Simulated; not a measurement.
# SiO2 (P3_121): the host for defect calculations

Aim: the runs on the perfect crystal SiO2 (P3_121) that a defect calculation needs first.

Program: an electronic-structure code. Level of theory: plane-wave PAW DFT, r2SCAN; relaxation of the host's cell and atoms; PAW set soft_1, in the first sound run; inputs show where later runs differ. Results are calculated unless marked as measured.

### Step 1. Set-up

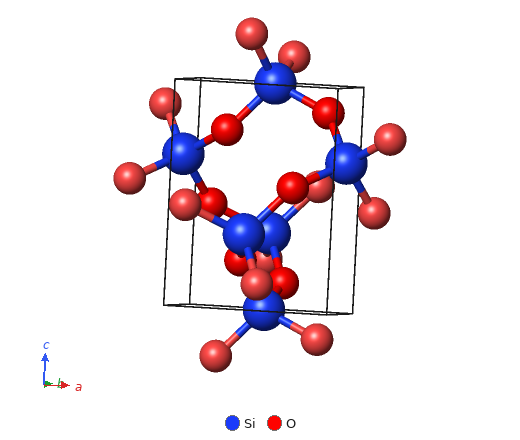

Start, viewed slightly off an axis; silicon blue, oxygen red. Some periodic images of atoms are drawn too.

### Step 2. Host cell relaxation

Cell and atoms are relaxed together, until forces and stress fall under their thresholds.

cell/input.yaml

```yaml
crystal:
  lattice:
    - [4.9149662, 0.0, 0.0]
    - [-2.4574831, 4.2564856, 0.0]
    - [0.0, 0.0, 5.4313011]
  atoms:
    - { symbol: Si, position: [0.53108859, 0.53108859, 0.0] }
    - { symbol: Si, position: [0.0, 0.46891141, 0.66666667] }
    - { symbol: Si, position: [0.46891141, 0.0, 0.33333333] }
    - { symbol: O, position: [0.26922311, 0.41339429, 0.78489098] }
    - { symbol: O, position: [0.58660571, 0.85582882, 0.11822431] }
    - { symbol: O, position: [0.14417118, 0.73077689, 0.45155765] }
    - { symbol: O, position: [0.41339429, 0.26922311, 0.21510902] }
    - { symbol: O, position: [0.73077689, 0.14417118, 0.54844235] }
    - { symbol: O, position: [0.85582882, 0.58660571, 0.88177569] }
basis:
  ecutwfc: 500
  xc_grid: 2
hamiltonian:
  xc: r2scan
  pseudopotentials: { kind: paw, paw: { folder: soft_1 } }
kpoints:
  mp_grid: { grid: [7, 7, 5] }
scf:
  occupations: { method: fixed }
  max_iter: 100
relax:
  f_tol: 0.005
  max_steps: 60
  cell: {}
output:
  forces: true
  stress: true
checkpoint:
  write: "../cell.run"
  compress: false
  write_wavefunctions: false
  write_every: 100000
```

Command:

```bash
dft run input.yaml --threads 8 --pin off --max-ram 22609MiB --backend cpu --events-out ev --progress --plain --runs-dir out
```

Numbers of over 12 decimals in the logs are rounded to 6 here.

What it wrote:

```text
[... repeated set-up lines and file paths are left out, and long positions are rounded to six places ...]
Engine: dft, aarch64-unknown-linux-gnu
Pseudopotentials: kind: paw
Pseudopotential: Si, paw, valence charge 4, recommended cutoff 500 eV (meta_gga), soft_1/Si.paw
Pseudopotential: O, paw, valence charge 6, recommended cutoff 500 eV (meta_gga), soft_1/O.paw
Functional definition: r2SCAN
  parameter k0 = 0.174
  parameter k1 = 0.065
  parameter a1 = 4.9479
  exchange = r2scan_x(k0 = k0, k1 = k1, a1 = a1)
  correlation = r2scan_c
Crystal: 9 atoms, lattice volume = 113.625 Å³
Basis set: ecut = 500 eV, 2869 PW (Γ), exchange–correlation on 72×72×80 points (8 copies of the dense FFT grid, shifted against one another)
Bands: 33, of which v1, the nominal top of the filled ones, is band 24 counted from 1 (23 counted from 0)
Symmetry: 6 space group operations
Space group: P3121 (ITA 152), of the structure as read, at distance tolerance 4.8e-5 Å
k-points: 32 of 245 (time reversal used)
Non-local potential: Si, projectors of the file, l = 0: 2, l = 1: 2, l = 2: 1
Non-local potential: O, projectors of the file, l = 0: 2, l = 1: 2, l = 2: 1
PAW form: soft (Blöchl's): semilocal exchange-correlation on the pseudo side does not see the compensation charge
PAW frozen core: Si, regenerated for the run's functional (the file was generated under x = pbe(κ = 0.804, μ = 0.219515), c = pbe(β = 0.066725))
PAW frozen core: O, regenerated for the run's functional (the file was generated under x = pbe(κ = 0.804, μ = 0.219515), c = pbe(β = 0.066725))
PAW one-centre angular grid: Si, 302 points (default); XC on 160 Gauss nodes
PAW one-centre angular grid: O, 302 points (default); XC on 160 Gauss nodes
Initial density: superposition of atomic densities (chi_scale 0.1, normalization cell, long waves kept (reshape's long-wave potential 0.01 eV rms))
Initial wavefunctions: pseudopotential atomic-orbital guess
Functional: x = r2scan, c = r2scan; τ floored in thin density (d = 2e-4 eV/Å³)
SCF iter   1: F=—  HF=-5343.927866 eV  |F-HF|=—  |Δ(HF+E_count)|=         —  Δρ=1.31e-1  dr2=1.77e1  dr2_τ=2.05e0  ethr=3.10e-3  ⟨swp⟩=4.9  Hψ=4572  notcnv=0  defer=183
preconditioner: auto → Resta (q_TF=auto, 2.363 Å⁻¹)  ε∞=2.6  [insulator: Δε(μ)=7.823 eV  Ē_g=19.279 eV  n_scr=22 (ndim 8)  ℏωp=24.1 eV  f_vac=0.003  ε∞_Penn≈2.6]
SCF iter   2: F=—  HF=-5339.845741 eV  |F-HF|=—  |Δ(HF+E_count)|=    4.08e0  Δρ=4.41e-2  dr2=1.05e0  dr2_τ=3.68e-1  ethr=3.10e-3  ⟨swp⟩=3.3  Hψ=2572  notcnv=0  defer=185
SCF iter   3: F=—  HF=-5340.237868 eV  |F-HF|=—  |Δ(HF+E_count)|=   3.92e-1  Δρ=2.18e-2  dr2=2.93e-1  dr2_τ=2.14e-2  ethr=2.19e-3  ⟨swp⟩=2.1  Hψ=1065  notcnv=0  defer=176
automatic band count: iteration 3 solves 32 bands in place of 33: the levels show a gap, and the empty bands left out lie too high to hold charge; the band table lists the bands solved (type scf.n_extra_bands for more)
SCF iter   4: F=—  HF=-5340.298458 eV  |F-HF|=—  |Δ(HF+E_count)|=   6.06e-2  Δρ=1.76e-3  dr2=2.01e-3  dr2_τ=2.93e-4  ethr=6.11e-4  ⟨swp⟩=4.0  Hψ=1862  notcnv=0  defer=191
SCF iter   5: F=—  HF=-5340.299863 eV  |F-HF|=—  |Δ(HF+E_count)|=   1.41e-3  Δρ=2.46e-4  dr2=8.28e-5  dr2_τ=9.84e-6  ethr=4.20e-6  ⟨swp⟩=2.7  Hψ=1650  notcnv=0  defer=191
SCF iter   6: F=—  HF=-5340.299922 eV  |F-HF|=—  |Δ(HF+E_count)|=   5.89e-5  Δρ=7.40e-5  dr2=4.79e-6  dr2_τ=5.84e-7  ethr=1.72e-7  ⟨swp⟩=2.3  Hψ=1728  notcnv=0  defer=191
SCF iter   7: F=-5340.299924 eV  HF=-5340.299924 eV  |F-HF|=4.17e-8  |Δ(HF+E_count)|=   2.44e-6  Δρ=7.72e-6  dr2=7.77e-8  dr2_τ=5.90e-9  ethr=2.08e-10  ⟨swp⟩=4.3  Hψ=4935  notcnv=0
SCF 1 converged in 7 iterations: F = -5340.299924 eV  dr2 = 7.77e-8
  greatest PAW one-centre occupation: 0.868 electrons in one spin orbital (limit 2), on the O atom at site 6 (counted from 0), in its partial waves of l = 0
relax step   1: F+E_penalty+E_count = -5340.29992437 eV  Δ(F+E_penalty+E_count) = +0.000e0 eV  max|allowed force component| = 1.631e-2 eV/Å  Δτ_max = 0.0000 Å  P = +0.058 GPa  Ω = 113.625 Å³  (7 SCF iters, dr2 threshold 1.00e-7 eV, accepted)
[... the SCF cycles and remarks between the steps are left out from here to the last step ...]
relax step   2: F+E_penalty+E_count = -5340.30012170 eV  Δ(F+E_penalty+E_count) = -1.973e-4 eV  max|allowed force component| = 1.263e-2 eV/Å  Δτ_max = 0.0006 Å  P = +0.037 GPa  Ω = 113.630 Å³  energy of the carried Pulay correction = -2.998e-6 eV  (4 SCF iters, dr2 threshold 6.68e-8 eV, accepted)
relax step   3: F+E_penalty+E_count = -5340.30034137 eV  Δ(F+E_penalty+E_count) = -2.197e-4 eV  max|allowed force component| = 2.554e-3 eV/Å  Δτ_max = 0.0014 Å  P = +0.007 GPa  Ω = 113.600 Å³  energy of the carried Pulay correction = +1.801e-5 eV  (5 SCF iters, dr2 threshold 3.09e-8 eV, accepted)
Initial wavefunctions: pseudopotential atomic-orbital guess (no wavefunctions were taken with the density)
iter 1 solved again at ethr=1.49e-7 eV; its pass at ethr=3.10e-3 eV (dr2=7.16e-5 eV) is discarded
SCF iter   1: F=—  HF=-5340.300312 eV  |F-HF|=—  |Δ(HF+E_count)|=         —  Δρ=2.15e-5  dr2=3.92e-8  dr2_τ=5.35e-8  ethr=1.49e-7  ⟨swp⟩=3.9  Hψ=7838  notcnv=0  defer=223
SCF iter   2: F=—  HF=-5340.300314 eV  |F-HF|=—  |Δ(HF+E_count)|=   2.19e-6  Δρ=1.06e-5  dr2=6.46e-9  dr2_τ=5.76e-8  ethr=8.17e-11  ⟨swp⟩=3.0  Hψ=2293  notcnv=0  defer=223
SCF iter   3: F=—  HF=-5340.300314 eV  |F-HF|=—  |Δ(HF+E_count)|=   2.52e-7  Δρ=3.83e-6  dr2=1.02e-9  dr2_τ=7.25e-9  ethr=1.35e-11  ⟨swp⟩=2.1  Hψ=1563  notcnv=0  defer=223
SCF iter   4: F=-5340.300314 eV  HF=-5340.300314 eV  |F-HF|=6.37e-11  |Δ(HF+E_count)|=   3.64e-8  Δρ=1.99e-7  dr2=3.17e-11  dr2_τ=1.28e-11  ethr=1.00e-12  ⟨swp⟩=3.6  Hψ=4427  notcnv=0
SCF 4 converged in 4 iterations: F = -5340.300314 eV  dr2 = 3.17e-11
relax step   4: F+E_penalty+E_count = -5340.30031409 eV  Δ(F+E_penalty+E_count) = +2.728e-5 eV  max|allowed force component| = 2.567e-3 eV/Å  Δτ_max = 0.0000 Å  P = +0.007 GPa  Ω = 113.600 Å³  stress off target by 1.43e-2 GPa  SCF on the basis re-selected at this cell (its energy is not comparable with the rows above)  (4 SCF iters)
basis re-selected at this cell: Δ(F+E_penalty+E_count) = +2.728e-5 eV, ΔP = +0.000 GPa vs the last step (what re-selecting the basis moved, of the pressure what is left beyond the Pulay correction that the steps carried, after the strain that the cell walked [...]
SCF converged after 4 iterations
Free energy (F): -5340.300314 eV
Harris-Foulkes:  -5340.300314 eV  (|F-HF|=6.37e-11)
Internal energy: -5340.300314 eV  (E = F + TS)
E sigma→0 (E₀):  -5340.300314 eV
Fermi energy:    2.002561 eV
--- Per-component energies (eV) ---
  E_band       = -243.266415
  E_kinetic    = 1175.341732
  E_local      = -2933.055276  (includes V_loc(G=0)·N_el)
  E_nonlocal   = 373.925185
  E_hartree    = 1076.899483
  E_xc         = -590.261771
  E_vxc        = -777.985933  (∫ρ·V_xc dr)
  E_paw        = -2550.673360  (= ΣΔE_a)
  E_vpaw       = -283.961503  (= ΣTr[D̂ρ^β])
  E_aug_tail   = 0.001724  (compensation charges beyond the density's cutoff)
  E_vtau       = 48.668742  (kinetic-family band-sum trace: ∫τ·v_τ [+ j·A + Jᵃ·Aᵃ] dr)
  E_ewald      = -1892.057084
  E_core_change = -0.420946  (= ΣΔE_core)
  E_smearing   = -0.000000  (= −TS)
  E_closure    = -0.000000  (closes the sum)
  Σ components = -5340.300314   (vs F -5340.300314, Δ=0.00e0)
--- Forces (eV/Å), atoms counted from 1 ---
  atom   1  Si     0.00015344     0.00026577    -0.00000000
  atom   2  Si     0.00015344    -0.00026577     0.00000000
  atom   3  Si    -0.00030689    -0.00000000     0.00000000
  atom   4  O     -0.00033301    -0.00256735    -0.00175789
  atom   5  O      0.00238989     0.00099528    -0.00175789
  atom   6  O     -0.00205689     0.00157207    -0.00175789
  atom   7  O     -0.00205689    -0.00157207     0.00175789
  atom   8  O      0.00238989    -0.00099528     0.00175789
  atom   9  O     -0.00033301     0.00256735     0.00175789
  max |Σ_I F_I| component: 6.02e-17 eV/Å
--- Stress (GPa, compression-positive) ---
        0.003444       0.000000      -0.000000
        0.000000       0.003444       0.000000
       -0.000000       0.000000       0.014338
  P = ⅓ Tr σ = 0.0071 GPa (0.071 kbar)
--- Relaxed structure (3 steps of the walk, 3 accepted, 1 SCFs on fresh bases) ---
  F+E_penalty+E_count = -5340.30031409 eV   max|allowed force component| = 2.567e-3 eV/Å   (the final SCF, on the basis selected at the relaxed cell)
  cell:  # Å, volume = 113.5996 Å³
    - [4.921102, 0, -5.3488269983078565e-19]
    - [-2.460551, 4.261799, 2.6744134991539282e-19]
    - [-5.910740529298038e-19, 0, 5.416535]
  atoms:
    - { symbol: Si, position: [0.531029, 0.531029, 0] }
    - { symbol: Si, position: [-2.7675502216775916e-17, 0.468971, 0.666667] }
    - { symbol: Si, position: [0.468971, 0, 0.333333] }
    - { symbol: O, position: [0.269038, 0.413213, 0.784584] }
    - { symbol: O, position: [0.586787, 0.855825, 0.117918] }
    - { symbol: O, position: [0.144175, 0.730962, 0.451251] }
    - { symbol: O, position: [0.413213, 0.269038, 0.215416] }
    - { symbol: O, position: [0.730962, 0.144175, 0.548749] }
    - { symbol: O, position: [0.855825, 0.586787, 0.882082] }
```

Run time: 10 s. Hardware: 8 threads of Arm Neoverse V2, shared host; peak memory 0.58 GiB.

Relaxation path:

```tsv
step	energy less that of the first step (eV)	largest force component (eV/Å)	pressure (GPa)	volume (Å³)
1	0.0000	0.0163	0.06	113.63
2	-0.0002	0.0126	0.04	113.63
3	-0.0004	0.0026	0.01	113.60
4*	-0.0004	0.0026	0.01	113.60
```

Relaxation steps marked * repeat the geometry before them on a plane-wave basis chosen anew for their cell, so energy and pressure can jump there.

Forces are held to the 6 operations that the run works with; a distortion that breaks them can't arise in this run.

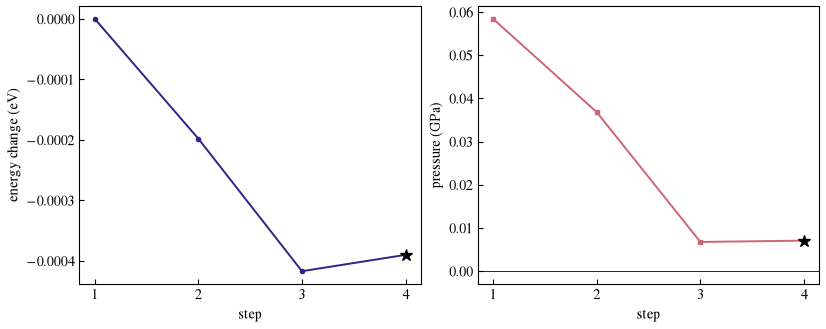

Energy and pressure along the relaxation. Stars mark steps on a basis chosen anew.

```tsv
conventional cell, symmetrised	before	after	change
a (Å)	4.915	4.921	+0.1 %
b (Å)	4.915	4.921	+0.1 %
c (Å)	5.431	5.417	-0.3 %
volume (Å³/atom)	12.63	12.62	-0.0 %
```

This step gave:

| Quantity | Value |
| --- | --- |
| pressure | 0.007076 GPa |

### Step 3. Dielectric tensors of the host

The response to a uniform electric field gives the electronic dielectric tensor.

This step: plane-wave PAW DFPT, PBEsol; dielectric tensors, Born charges and zone-centre modes of the host; PAW set soft_1.

eps/input.yaml

```yaml
crystal:
  lattice:
    - [4.9211020672, 0.0, 0.0]
    - [-2.4605510336, 4.2617994048, 0.0]
    - [0.0, 0.0, 5.4165347629]
  atoms:
    - { symbol: Si, position: [0.5310287163, 0.5310287163, 0.0] }
    - { symbol: Si, position: [0.0, 0.4689712837, 0.6666666667] }
    - { symbol: Si, position: [0.4689712837, 0.0, 0.3333333333] }
    - { symbol: O, position: [0.2690380509, 0.413212997, 0.7845842363] }
    - { symbol: O, position: [0.586787003, 0.8558250538, 0.1179175696] }
    - { symbol: O, position: [0.1441749462, 0.7309619491, 0.4512509029] }
    - { symbol: O, position: [0.413212997, 0.2690380509, 0.2154157637] }
    - { symbol: O, position: [0.7309619491, 0.1441749462, 0.5487490971] }
    - { symbol: O, position: [0.8558250538, 0.586787003, 0.8820824304] }
basis:
  ecutwfc: 420
hamiltonian:
  xc: pbesol
  pseudopotentials: { kind: paw, paw: { folder: soft_1 }, xc_functional: pbe }
kpoints:
  mp_grid: { grid: [6, 6, 5] }
scf:
  occupations: { method: fixed }
  max_iter: 100
phonons:
  method: dfpt
  dielectric: true
  rigid_motions: translations
```

What it wrote:

```text
[...]
Crystal: 9 atoms, lattice volume = 113.600 Å³
Basis set: ecut = 420 eV, 2209 PW (Γ), exchange–correlation on 72×72×96 points (8 copies of the dense FFT grid, shifted against one another)
Bands: 33, of which v1, the nominal top of the filled ones, is band 24 counted from 1 (23 counted from 0)
Symmetry: 6 space group operations
k-points: 92 of 180 (irreducible under 1 space group operation, time reversal used)
[...]
SCF iter   1: F=—  HF=-5244.294558 eV  |F-HF|=—  |Δ(HF+E_count)|=         —  Δρ=1.24e-1  dr2=1.58e1  ethr=3.10e-3  ⟨swp⟩=5.0  Hψ=13148  notcnv=0  defer=552
[...]
SCF iter  10: F=-5239.863314 eV  HF=-5239.863314 eV  |F-HF|=7.28e-12  |Δ(HF+E_count)|=  2.06e-10  Δρ=6.00e-8  dr2=4.63e-12  ethr=1.00e-12  ⟨swp⟩=18.2  Hψ=23932  notcnv=0
SCF 1 converged in 10 iterations: F = -5239.863314 eV  dr2 = 4.63e-12
[...]
NSCF: frozen V_eff on 5 k-points
DFPT response loops at Γ: preconditioner auto → none (the input reference at scf.mixing.eps_inf says where Resta's filter doesn't serve); β = 0.50; Broyden in place of MSR1
SCF converged after 10 iterations
Free energy (F): -5239.863314 eV
[...]
Internal energy: -5239.863314 eV  (E = F + TS)
E sigma→0 (E₀):  -5239.863314 eV
Fermi energy:    2.386299 eV
[...]
--- Band table (eV; the first three rows and the last of 92) ---
[...]
[... further k-points left out ...]
--- Phonons (Γ-DFPT): 5 representative perturbations + reference, on 92 of 180 k-points (Σ response iterations 20) ---
  k mesh reduced under 1 symmetry operation, with k and −k counted as one. Each operation leaves every solved perturbation unchanged. A smaller set is not considered because the run solves the response to a homogeneous field
  ASR residual: 1.325e-5 → 0.000e0 eV/Å²; symmetrization residual: 2.473e-5 eV/Å²
  ASR residual per site (eV/Å²): 1.20e-5 1.20e-5 1.32e-5 9.38e-6 9.16e-6 1.12e-5 1.12e-5 9.16e-6 9.38e-6
  Γ frequencies (cm⁻¹): 0.00 0.00 0.00 103.97 103.97 196.07 242.72 242.72 332.13 336.48 369.71 369.71 420.23 420.23 443.56 465.45 686.33 686.33 769.55 787.81 787.81 1070.97 1070.97 1079.37 1086.33 1157.37 1157.37
  ε∞ (high-frequency dielectric tensor):
        2.485889    -0.000000     0.000000
       -0.000000     2.485889     0.000000
        0.000000     0.000000     2.518777
  ε⁰ (static dielectric tensor: ions relaxed, cell fixed):
        4.638122     0.000000     0.000000
        0.000000     4.638122     0.000000
        0.000000     0.000000     4.864353
  ε⁰ − ε∞ (ionic part):
        2.152234     0.000000     0.000000
        0.000000     2.152234     0.000000
        0.000000     0.000000     2.345576
  softest optical mode at Γ: 103.97 cm⁻¹; the repairs (sum rule, projections) moved no ω² at Γ by more than (3.43 cm⁻¹)²
  Born effective charges Z* (e; rows j = field, columns β = displacement):
    site 0:
         3.49994   -0.29259    0.26687
        -0.29259    3.16208   -0.15408
        -0.23073    0.13321    3.45282
    site 1:
         3.49994    0.29259   -0.26687
         0.29259    3.16208   -0.15408
         0.23073    0.13321    3.45282
    site 2:
         2.99316   -0.00000    0.00000
         0.00000    3.66886    0.30816
         0.00000   -0.26642    3.45282
    site 3:
        -2.27806   -0.08530   -0.80716
        -0.03162   -1.05295   -0.06864
        -0.81114   -0.14234   -1.72641
    site 4:
        -1.40986    0.53287    0.46302
         0.58656   -1.92115   -0.66470
         0.52884   -0.63130   -1.72641
    site 5:
        -1.30860   -0.52810    0.34414
        -0.47441   -2.02241    0.73334
         0.28230    0.77364   -1.72641
    site 6:
        -1.30860    0.52810   -0.34414
         0.47441   -2.02241    0.73334
        -0.28230    0.77364   -1.72641
    site 7:
        -1.40986   -0.53287   -0.46302
        -0.58656   -1.92115   -0.66470
        -0.52884   -0.63130   -1.72641
    site 8:
        -2.27806    0.08530    0.80716
         0.03162   -1.05295   -0.06864
         0.81114   -0.14234   -1.72641
  Z* charge neutrality: 1.896e-5 e pre-enforcement
  k-mesh period / interband length: 27.1 Å / 0.98 Å = 27.71 at k = (0.0000, 0.0000, 0.0000), direct gap 6.138 eV — 14 or more, which is no proof of convergence
  optical modes at Γ without the LO–TO term, one row a degenerate level:
      ω (cm⁻¹)  modes    IR ((D/Å)²/amu)
        103.97      2             0.0008
        196.07      1             0.0000
        242.72      2             0.4228
        332.13      1             0.0000
[...]
optical modes at Γ + LO–TO along q̂ = [1.0000, 0.0000, 0.0000]:
      ω (cm⁻¹)  modes    IR ((D/Å)²/amu)
[...]
optical modes at Γ + LO–TO along q̂ = [0.0000, 1.0000, 0.0000]:
      ω (cm⁻¹)  modes    IR ((D/Å)²/amu)
[...]
optical modes at Γ + LO–TO along q̂ = [0.0000, 0.0000, 1.0000]:
      ω (cm⁻¹)  modes    IR ((D/Å)²/amu)
[...]
360.62      1             1.0042
        369.71      2             6.4431
        420.23      2            15.3406
        443.56      1             0.0000
        517.24      1             5.1114
        686.33      2             1.3670
        782.78      1             1.9634
        787.81      2             6.6565
       1070.97      2            84.2014
       1086.33      1             0.0000
       1157.37      2             1.2945
       1238.16      1            53.1317
```

It took 56 s on 8 threads; peak memory 1.6 GiB; 6.8 min of CPU time.

In the SCF lines HF is the Harris–Foulkes energy and dr2 the Hartree energy of the density residual, in eV; the loop may stop once dr2 is under the threshold and the program's other checks hold. Hψ counts applications of the Hamiltonian.

Electronic dielectric tensor:

```
2.49 0.00 0.00
0.00 2.49 0.00
0.00 0.00 2.52
```

Static dielectric tensor:

```
4.64 0.00 0.00
0.00 4.64 0.00
0.00 0.00 4.86
```

The principal values of the electronic dielectric tensor are 2.49, 2.49 and 2.52. The principal values of the static dielectric tensor are 4.64, 4.64 and 4.86.

### Step 4. Primitive cell on a dense mesh

A dense mesh gives the host's converged energy, against which the supercell's sampling is tested.

This step: plane-wave PAW DFT, r2SCAN; single point of the host's primitive cell on a dense mesh; PAW set soft_1.

dense/input.yaml, as its differences from eps/input.yaml of step 3:

```diff
@@ -16,14 +16,11 @@
 basis:
-  ecutwfc: 420
+  ecutwfc: 500
+  xc_grid: 2
 hamiltonian:
-  xc: pbesol
-  pseudopotentials: { kind: paw, paw: { folder: soft_1 }, xc_functional: pbe }
+  xc: r2scan
+  pseudopotentials: { kind: paw, paw: { folder: soft_1 } }
 kpoints:
-  mp_grid: { grid: [6, 6, 5] }
+  mp_grid: { grid: [7, 7, 5] }
 scf:
-  occupations: { method: fixed }
-  max_iter: 100
-phonons:
-  method: dfpt
-  dielectric: true
-  rigid_motions: translations
+  occupations: { method: fermi_dirac, width: 0.01 }
+  max_iter: 80
```

What it wrote:

```text
[...]
Crystal: 9 atoms, lattice volume = 113.600 Å³
Basis set: ecut = 500 eV, 2869 PW (Γ), exchange–correlation on 72×72×80 points (8 copies of the dense FFT grid, shifted against one another)
Bands: 33, of which v1, the nominal top of the filled ones, is band 24 counted from 1 (23 counted from 0)
Symmetry: 6 space group operations
[...]
k-points: 32 of 245 (time reversal used)
[...]
SCF iter   1: F=—  HF=-5343.922930 eV  |F-HF|=—  |Δ(HF+E_count)|=         —  Δρ=1.31e-1  dr2=1.77e1  dr2_τ=2.05e0  ethr=3.10e-3  ⟨swp⟩=7.2  Hψ=5544  notcnv=0
[...]
SCF iter   7: F=-5340.300314 eV  HF=-5340.300314 eV  |F-HF|=4.27e-8  |Δ(HF+E_count)|=   2.70e-6  Δρ=6.74e-6  dr2=5.25e-8  dr2_τ=4.70e-9  ethr=2.37e-10  ⟨swp⟩=3.4  Hψ=2708  notcnv=0
SCF 1 converged in 7 iterations: F = -5340.300314 eV  dr2 = 5.25e-8
[...]
SCF converged after 7 iterations
Free energy (F): -5340.300314 eV
[...]
Internal energy: -5340.300314 eV  (E = F + TS)
E sigma→0 (E₀):  -5340.300314 eV
Fermi energy:    5.317769 eV
[...]
```

Run time: 3.1 s. Hardware: 8 threads; peak memory 0.54 GiB; 22 s of CPU time.

(Part 1 of 3 ends here.)

[Logs are printed without paths, hosts, clocks, repeated set-up lines and the standing remarks that a program may print on its own settings, such as how far it seeks lower states.]

[Hosts, paths, dates, database ids (printed as entryN), source tags and the programs' standing remarks are cut or masked in the printed files.]

[Runs of the host that timed out are not shown.]

[For some hosts the program warned that the k-mesh of the response run may be too coarse for force constants and the static dielectric constant; such warnings are not always shown.]
